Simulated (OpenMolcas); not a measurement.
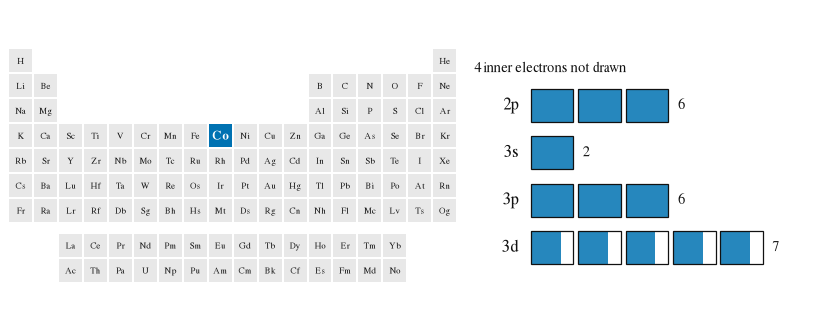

Fig. 1: Left, the place of cobalt in the periodic table; right, the outer shells of the leading configuration of the lowest level: a box for each of the 2l + 1 orbitals, shaded by the share of the shell that is filled, with the electron count at the right.

# Multiconfigurational calculation: Co²⁺ (part 1 of 2)

- system: Co²⁺, among 6 point charges of −1.5 e at 2.01 Å, trigonal prism (D3h), axial distortion 0.99, whose field is part of the energies.
- method: state-averaged CASSCF, active space 7 electrons in the shell 3d, basis ANO-RCC-VDZP, DKH2 scalar Hamiltonian, spin-orbit coupling by RASSI with atomic mean-field integrals (OpenMolcas)

Results in brief:

```
                                 quantity                                                                  value
                                  outcome                                                              converged
      energy of the lowest spin-free term                                                    −1395.78429 hartree
    energy of the lowest spin-orbit level                                                    −1395.78851 hartree
largest spread among components of a term                                                               0.0 cm⁻¹
                                 hardware  1 thread of AMD EPYC (Zen 5), 16 GiB of memory available, shared host
                                wall time                                                                  7.6 s
```

Notes:

Without dynamic correlation the splittings between terms come out too large, often by 20 to 50 %. Limits: point charges lack covalency, field too small at true ligand charges; small active space favours high spin, ground spin may be wrong.

Input:
```
&GATEWAY
Coord
1

Co 0.0 0.0 0.0
Basis=ANO-RCC-VDZP
Group=NoSym
NoMove
AngMom=0.0 0.0 0.0
AMFI
XField
6 Angstrom 0
1.507932 0.000000 1.329000 -1.500000
-0.753966 1.305907 1.329000 -1.500000
-0.753966 -1.305907 1.329000 -1.500000
1.507932 0.000000 -1.329000 -1.500000
-0.753966 1.305907 -1.329000 -1.500000
-0.753966 -1.305907 -1.329000 -1.500000
&SEWARD
&RASSCF
FileOrb=start.orb
Symmetry=1
Spin=4
nActEl=7 0 0
Inactive=9
Ras2=5
CIRoot=10 10 1
SDav=10
CIMx=300
Iter=120 100
PrWF=0.3
OrbListing=Nothing
MaxOrb=0
>>> COPY $Project.JobIph JOB001
&RASSCF
FileOrb=start.orb
Symmetry=1
Spin=2
nActEl=7 0 0
Inactive=9
Ras2=5
CIRoot=40 40 1
SDav=40
CIMx=300
Iter=120 100
PrWF=0.3
OrbListing=Nothing
MaxOrb=0
>>> COPY $Project.JobIph JOB002
&RASSI
NrOfJobIphs=2 10 40
1 2 3 4 5 6 7 8 9 10
1 2 3 4 5 6 7 8 9 10 11 12 13 14 15 16 17 18 19 20 21 22 23 24 25 26 27
28 29 30 31 32 33 34 35 36 37 38 39 40
IphNames
JOB001
JOB002
EJob
SpinOrbit
DIPRint=1.0
SOCoupling=1000.0
Subsets=2
Property=9
'ANGMOM' 1 'ANGMOM' 2 'ANGMOM' 3 'MLTPL  1' 1 'MLTPL  1' 2 'MLTPL  1' 3
'AMFI' 1 'AMFI' 2 'AMFI' 3
SOProperty=3
'ANGMOM' 1 'ANGMOM' 2 'ANGMOM' 3
```

The file start.orb holds starting orbitals from an earlier step. A driver script formed the levels outside the program, from RASSI's spin-orbit matrix and the active-space energies, averaged over the components of each term or state.

Launched with:
```bash
OMP_NUM_THREADS=1 MOLCAS_MEM=1689 MOLCAS_PROJECT=a pymolcas a.inp > a.log  # once for each step of the input, in one work folder
```

The program's output (extracts):
```
--- SEWARD ---
Basis set label: CO.ANO-RCC...5S4P2D1F.

      Electronic valence basis set:
      ------------------
      Associated Effective Charge  27.000000 au
      Associated Actual Charge     27.000000 au
      Nuclear Model: Point charge

      Shell  nPrim  nBasis  Cartesian Spherical Contaminant
         s      21       5        X
         p      15       4        X
         d      10       2                 X
         f       6       1                 X
                  Relativistic Douglas-Kroll-Hess integrals:
                    - DKH order of Hamiltonian: 2
                    - DKH order of Properties : 0
                  Atomic mean-field integrals
--- RASSCF ---
Wave function specifications:
      -----------------------------

      Number of closed shell electrons          18
      Number of electrons in active shells       7
      Max number of holes in RAS1 space          0
      Max nr of electrons in RAS3 space          0
      Number of inactive orbitals                9
      Number of active orbitals                  5
      Number of secondary orbitals              20
      Spin quantum number                      1.5
      State symmetry                             1
Orbital specifications:
      -----------------------

      Symmetry species                           1
                                                 a
      Frozen orbitals                            0
      Inactive orbitals                          9
      Active orbitals                            5
      RAS1 orbitals                              0
      RAS2 orbitals                              5
      RAS3 orbitals                              0
      Secondary orbitals                        20
      Deleted orbitals                           0
      Number of basis functions                 34
      Number of CSFs                            10
      Number of root(s) required                10
      Iter CI   SX   CI       RASSCF       Energy    max ROT     max BLB   max BLB  Level Ln srch  Step   QN
          iter iter root      energy       change     param      element    value   shift minimum  type update
 Nr of preliminary CI iterations:   1
      Total energies have been shifted. Add                -1000.00 au
        1   1    8    0  -395.66927282    0.00E+00   7.38E-02   13  26 1  2.37E-01*  0.50   0.00    SX    NO
        2   1    8    0  -395.71475628   -4.55E-02* -2.99E-02    8  21 1  1.72E-01*  0.71   0.00    SX    NO
        3   1    8    0  -395.72736300   -1.26E-02*  1.62E-02    9  22 1 -6.26E-02*  0.60   0.00    SX    NO
        4   1    8    0  -395.73017715   -2.81E-03* -7.72E-03    8  21 1  3.56E-02*  0.65   0.00    SX    NO
        5   1    7    0  -395.73105519   -8.78E-04*  4.94E-03    9  22 1 -1.78E-02*  0.63   0.74    QN   YES
        6   1    7    0  -395.73137257   -3.17E-04*  1.21E-02   12  16 1 -5.15E-03*  0.63   1.55    QN   YES
        7   1    7    0  -395.73155581   -1.83E-04*  2.86E-02   12  16 1 -5.42E-03*  0.63   2.09    QN   YES
        8   1    7    0  -395.73182363   -2.68E-04*  1.35E-01*  12  16 1 -6.67E-03*  0.63   2.50    QN   YES
        9   1    7    0  -395.73314464   -1.32E-03*  4.42E-01*  12  15 1 -2.56E-02*  0.60   1.91    QN   YES
       10   1    8    0  -395.71447469    1.87E-02*  1.64E-01*  10  23 1  9.76E-02*  0.38   0.23    LS   YES
        ...
       19   1    5    0  -395.75793572   -2.41E-06* -1.33E-03   12  15 1 -9.43E-04*  0.33   1.01    QN   YES
       20   1    5    0  -395.75793766   -1.94E-06*  5.52E-04   12  15 1 -2.91E-04*  0.33   1.36    QN   YES
       21   1    4    0  -395.75793785   -1.86E-07* -4.49E-05   11  24 1  4.43E-05   0.33   1.06    QN   YES
       22   1    4    0  -395.75793785   -6.32E-09   1.86E-05   10  18 1 -1.85E-05   0.33   1.51    QN   YES
      Convergence after 22 iterations
       23   1    4    0  -395.75793786   -1.10E-09   1.86E-05   10  21 1  2.65E-06   0.33   1.51    QN   YES
      Natural orbitals and occupation numbers for root  1
      sym 1:   1.500001   1.499999   1.000000   1.500001   1.499999
      Natural orbitals and occupation numbers for root  2
      sym 1:   1.500001   1.500001   1.000000   1.499999   1.499999
      Natural orbitals and occupation numbers for root  3
      sym 1:   1.241993   1.758007   1.000000   1.758007   1.241993
::    RASSCF root number  1 Total energy:  -1395.78428712
::    RASSCF root number  2 Total energy:  -1395.78428094
::    RASSCF root number  3 Total energy:  -1395.78161978
::    RASSCF root number  4 Total energy:  -1395.77799776
::    RASSCF root number  5 Total energy:  -1395.77799775
::    RASSCF root number  6 Total energy:  -1395.77063507
::    RASSCF root number  7 Total energy:  -1395.77063507
::    RASSCF root number  8 Total energy:  -1395.71699063
::    RASSCF root number  9 Total energy:  -1395.71699061
::    RASSCF root number 10 Total energy:  -1395.69794383
--- RASSCF ---
Wave function specifications:
      -----------------------------

      Number of closed shell electrons          18
      Number of electrons in active shells       7
      Max number of holes in RAS1 space          0
      Max nr of electrons in RAS3 space          0
      Number of inactive orbitals                9
      Number of active orbitals                  5
      Number of secondary orbitals              20
      Spin quantum number                      0.5
      State symmetry                             1
Orbital specifications:
      -----------------------

      Symmetry species                           1
                                                 a
      Frozen orbitals                            0
      Inactive orbitals                          9
      Active orbitals                            5
      RAS1 orbitals                              0
      RAS2 orbitals                              5
      RAS3 orbitals                              0
      Secondary orbitals                        20
      Deleted orbitals                           0
      Number of basis functions                 34
      Number of CSFs                            40
      Number of root(s) required                40
      Iter CI   SX   CI       RASSCF       Energy    max ROT     max BLB   max BLB  Level Ln srch  Step   QN
          iter iter root      energy       change     param      element    value   shift minimum  type update
 Nr of preliminary CI iterations:   1
      Total energies have been shifted. Add                -1000.00 au
        1   1    7    0  -395.63259476    0.00E+00   2.15E-02   11  26 1 -1.40E-02*  0.29   0.00    SX    NO
        2   1    7    0  -395.63416073   -1.57E-03*  2.32E-02   12  16 1  1.51E-02*  0.30   0.00    SX    NO
        3   1    7    0  -395.63496817   -8.07E-04*  1.26E-02    7  22 1  8.49E-03*  0.32   0.00    SX    NO
        4   1    7    0  -395.63543635   -4.68E-04*  1.45E-02   12  16 1  9.57E-03*  0.32   0.00    SX    NO
        5   1    7    0  -395.63571512   -2.79E-04*  3.44E-02    7  22 1  6.25E-03*  0.33   2.12    QN   YES
        6   1    6    0  -395.63613346   -4.18E-04*  6.83E-03    7  22 1  1.94E-03*  0.35   1.22    QN   YES
        7   1    6    0  -395.63614837   -1.49E-05*  4.12E-04   12  15 1 -4.23E-04*  0.36   1.06    QN   YES
        8   1    5    0  -395.63614871   -3.41E-07*  3.05E-04   12  15 1 -2.25E-04*  0.36   1.74    LS   YES
        9   1    5    0  -395.63614879   -7.56E-08* -2.82E-04    7  22 1 -8.54E-05   0.36   1.00    QN   YES
       10   1    4    0  -395.63614884   -4.92E-08* -9.10E-05   12  25 1  2.67E-05   0.36   1.33    QN   YES
       11   1    4    0  -395.63614884   -3.67E-09   2.85E-06   12  25 1  6.87E-06   0.36   1.04    QN   YES
      Convergence after 11 iterations
       12   1    4    0  -395.63614884   -6.82E-11   2.85E-06   12  25 1  1.85E-06   0.36   1.04    QN   YES
      Natural orbitals and occupation numbers for root  1
      sym 1:   1.423372   1.500000   1.153255   1.500000   1.423373
      Natural orbitals and occupation numbers for root  2
      sym 1:   1.423718   1.500000   1.152565   1.500000   1.423718
      Natural orbitals and occupation numbers for root  3
      sym 1:   1.486852   1.513121   1.000054   1.513121   1.486852
::    RASSCF root number  1 Total energy:  -1395.71768661
::    RASSCF root number  2 Total energy:  -1395.71764014
::    RASSCF root number  3 Total energy:  -1395.69806286
::    RASSCF root number  4 Total energy:  -1395.69324208
::    RASSCF root number  5 Total energy:  -1395.69324207
::    RASSCF root number  6 Total energy:  -1395.69222300
::    RASSCF root number  7 Total energy:  -1395.69222300
::    RASSCF root number  8 Total energy:  -1395.68998065
::    RASSCF root number  9 Total energy:  -1395.68845950
::    RASSCF root number 10 Total energy:  -1395.68845950
::    RASSCF root number 11 Total energy:  -1395.68408468
::    RASSCF root number 12 Total energy:  -1395.68408468
::    RASSCF root number 13 Total energy:  -1395.68322385
::    RASSCF root number 14 Total energy:  -1395.68322385
::    RASSCF root number 15 Total energy:  -1395.67121361
::    RASSCF root number 16 Total energy:  -1395.67119669
::    RASSCF root number 17 Total energy:  -1395.66872116
::    RASSCF root number 18 Total energy:  -1395.66872116
::    RASSCF root number 19 Total energy:  -1395.66787060
::    RASSCF root number 20 Total energy:  -1395.66582562
::    RASSCF root number 21 Total energy:  -1395.66582561
::    RASSCF root number 22 Total energy:  -1395.65864339
::    RASSCF root number 23 Total energy:  -1395.65864338
::    RASSCF root number 24 Total energy:  -1395.65819734
::    RASSCF root number 25 Total energy:  -1395.65819734
::    RASSCF root number 26 Total energy:  -1395.65451525
::    RASSCF root number 27 Total energy:  -1395.60877176
::    RASSCF root number 28 Total energy:  -1395.60553548
::    RASSCF root number 29 Total energy:  -1395.60544372
::    RASSCF root number 30 Total energy:  -1395.60506909
```

(Continued in part 2.)
